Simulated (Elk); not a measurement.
# Cost against accuracy in the optics of CaO (Lime), part 2 of 2

Settings are changed, step by step, from a base run on CaO (Lime).

Elk 11.2.3 (patched build); DFT, LDA, all-electron APW+lo, Dirac cores, scalar-relativistic bands, independent-particle optical response without local fields.

So far. Step 8 (Functional TB-mBJ): ε∞ goes from 3.74 to 2.86, the main peak goes from 10.2 to 10.5 eV and the centre of weight of the strongest loss peak goes from 12.8 to 13.1 eV, at 3.4 times the base run's time with the bands' step included (this step alone took 1.2 s, against 1.1 s).

## Step 10: Bootstrap kernel, TB-mBJ

The bootstrap kernel takes its long-range strength from the dielectric function itself, with no typed parameter.

This step: DFT, mBJ, all-electron APW+lo, Dirac cores, scalar-relativistic bands, linear-response TDDFT with the bootstrap kernel, optical limit (Elk 11.2.3 (patched build)).

Contents of elk.in:

```
tasks
  320

fxctype
  210

gmaxrf
  1.9

optcomp
  1 1

xctype
  100 208 12

metagga
  .true.

nempty
  12

lorbcnd
  .true.

rgkmax
  7.0

swidth
  0.0055124

wplot
  400 100 0
  0.0 0.58799

sppath
  './'

avec
  0.000000000000 4.547625918912 4.547625918912
  4.547625918912 0.000000000000 4.547625918912
  4.547625918912 4.547625918912 0.000000000000

atoms
  2
  'Ca.in'
  1
  0.000000000000 0.000000000000 0.000000000000   0.000 0.000 0.000
  'O.in'
  1
  0.500000000000 0.500000000000 0.500000000000   0.000 0.000 0.000

ngridk
  11 11 11
```

Command:

```
$ OMP_NUM_THREADS=4 elk
```

Output:

```text
┌─────────────────────────────────┐
│ Elk code version 11.2.3 started │
└─────────────────────────────────┘

Info(readinput): parameters set by metagga option
 lmaxi : 2
 gmaxvr :    16.00000000
 nrmtscf :    3.000000000
 msmgmt : 4
 epspot :    1000000.000
 epsengy :   0.1000000000E-05
 rminall :   0.1000000000E-04

┌────────────────────┐
│ Current task : 320 │
└────────────────────┘
Info(tddftlr): done 10 bootstrap iterations
 head of matrix v⁻¹⸍² f_xc v⁻¹⸍² :   0.2684495638
  multiplied by -4π gives α :   -3.373436710

Info(tddftlr):
 Dielectric tensor written to EPSILON_TDDFT_ij.OUT
 Inverse written to EPSINV_TDDFT_ij.OUT
 Macroscopic part written to EPSM_TDDFT_ij.OUT
 for components
  i = 1, j = 1

 Faraday angle parameters Δδ and Δβ written to FARADAY.OUT
 MOKE Kerr angle written to KERR_TDDFT.OUT
 Magnetic linear dichroism (MLD) spectrum written to MLD.OUT

 Note that the q-vector is zero and therefore the head of the
 tensor is a 3 × 3 matrix and the wings are 3 × ngrf matrices

┌──────────────────┐
│ Elk code stopped │
└──────────────────┘
```

Wall time 73 s (4 threads of Arm Neoverse V2, shared host); peak memory 0.08 GiB; 4.7 min of CPU time.

This step gave:

- electronic dielectric constant ε∞, mean over x, y and z (by symmetry where fewer were run): 3.260
- main peak of Im epsilon, first axis: 9.091 eV
- centre of weight of the strongest loss peak in the window: 12.96 eV

TB-mBJ gaps from this build of Elk lie 0.1 to 0.25 eV off published all-electron values in test cases.

The Im ε has structure finer than the step of the table below, so its rows give means over 1 eV, whole bins alone (the curve runs from 0.0400 to 16.0 eV). Peaks (eV: height): RPA with local fields, TB-mBJ 10.6: 5.22; bootstrap kernel, TB-mBJ 7.0: 4.54, 7.8: 5.24, 8.6: 5.22, 9.1: 5.89.

The runs together. Table of Im ε by photon energy; means over each step:

| photon energy (eV) | RPA with local fields, TB-mBJ | bootstrap kernel, TB-mBJ |
| --- | --- | --- |
| 1 | 0.00491 | 0.00886 |
| 2 | 0.0107 | 0.0198 |
| 3 | 0.0191 | 0.0366 |
| 4 | 0.0340 | 0.0705 |
| 5 | 0.0817 | 0.202 |
| 6 | 0.616 | 1.86 |
| 7 | 1.35 | 3.72 |
| 8 | 2.00 | 4.54 |
| 9 | 2.94 | 5.26 |
| 10 | 4.44 | 3.99 |
| 11 | 3.72 | 2.00 |
| 12 | 1.70 | 0.966 |
| 13 | 0.526 | 0.377 |
| 14 | 0.320 | 0.285 |
| 15 | 0.301 | 0.293 |

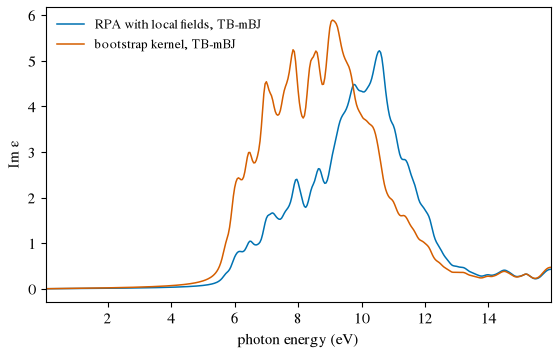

Im ε against photon energy.

Against “RPA with local fields, TB-mBJ”: ε∞ goes from 2.69 to 3.26, the main peak, at 10.6 eV before, now lies at 9.09 eV and the centre of weight of the strongest loss peak goes from 13.2 to 13.0 eV, at about the same cost with the bands' step included (this step alone took 73 s, against 73 s).

## Step 11: Cost and result

Times include the step that made the bands; memory is that of the last step alone.

Times are for 4 threads of Arm Neoverse V2, shared host. The runs compared:

| no. | run | electronic dielectric constant ε∞, mean over x, y and z (by symmetry where fewer were run) | main peak of Im epsilon, first axis (eV) | centre of weight of the strongest loss peak in the window (eV) | time | memory (GiB) |
| --- | --- | --- | --- | --- | --- | --- |
| 1 | independent particles | 3.737 | 10.24 | 12.82 | 6 s | 0.03 |
| 2 | RPA with local fields | 3.529 | 10.24 | 12.88 | 48 s | 0.04 |
| 3 | functional PBE | 3.590 | 10.29 | 12.90 | 7.2 s | 0.03 |
| 4 | functional TB-mBJ | 2.861 | 10.54 | 13.13 | 20 s | 0.04 |
| 5 | RPA with local fields, TB-mBJ | 2.688 | 10.56 | 13.22 | 92 s | 0.08 |
| 6 | bootstrap kernel, TB-mBJ | 3.260 | 9.091 | 12.96 | 93 s | 0.08 |

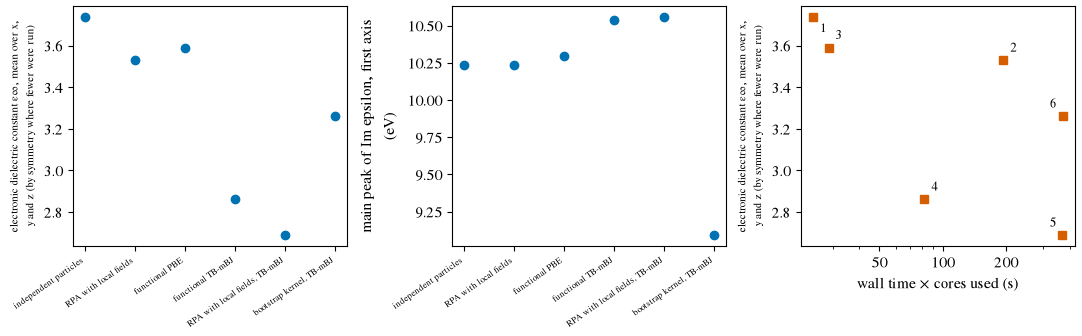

The series as plots; the last panel sets the first result against cost, with the runs numbered as in the table.

## Step 12: Outcome

```yaml
electronic_dielectric_constant_eps_infinity_mean_over_x_y_and_z_by_symmetry_where_fewer_were_run_independent_particles: 3.74
main_peak_of_im_epsilon_first_axis: 10.2 eV
centre_of_weight_of_the_strongest_loss_peak_in_the_window_first_axis: 12.8 eV
```

ε∞ moves most in “RPA with local fields, TB-mBJ” (-28 %), “functional TB-mBJ” (-23 %) and “bootstrap kernel, TB-mBJ, local fields included” (-13 %). On the mesh the gap is 3.63 eV and the least direct gap 4.01 eV, so on this mesh the band edges lie at different points. With PBE the gap on the mesh is 3.84 eV, against 3.63 eV in the first ground state. With TB-mBJ the gap on the mesh is 5.39 eV, against 3.63 eV in the first ground state. Across the runs of step 11 the electronic dielectric constant ε∞, mean over x, y and z (by symmetry where fewer were run) runs from 2.69 (RPA with local fields, TB-mBJ) to 3.74 (independent particles), while the wall time spans a factor of 15. In the base spectrum excitons and phonon-assisted transitions are missing, and so are local fields; LDA gaps are as a rule too small, which pulls the onset down and ε∞ up. Long-range and bootstrap kernels model the attraction of electron and hole only roughly. The sum runs over mesh points, so small or evenly spaced maxima can still be ripples of the mesh.

[Machine, clock and banner lines and Python warnings are left out of the logs.]

[Logs are printed without paths, hosts, clocks, repeated set-up lines and the standing remarks that a program may print on its own settings, such as how far it seeks lower states.]

[Hosts, paths, dates, database ids (printed as entryN), source tags and the programs' standing remarks are cut or masked in the printed files.]
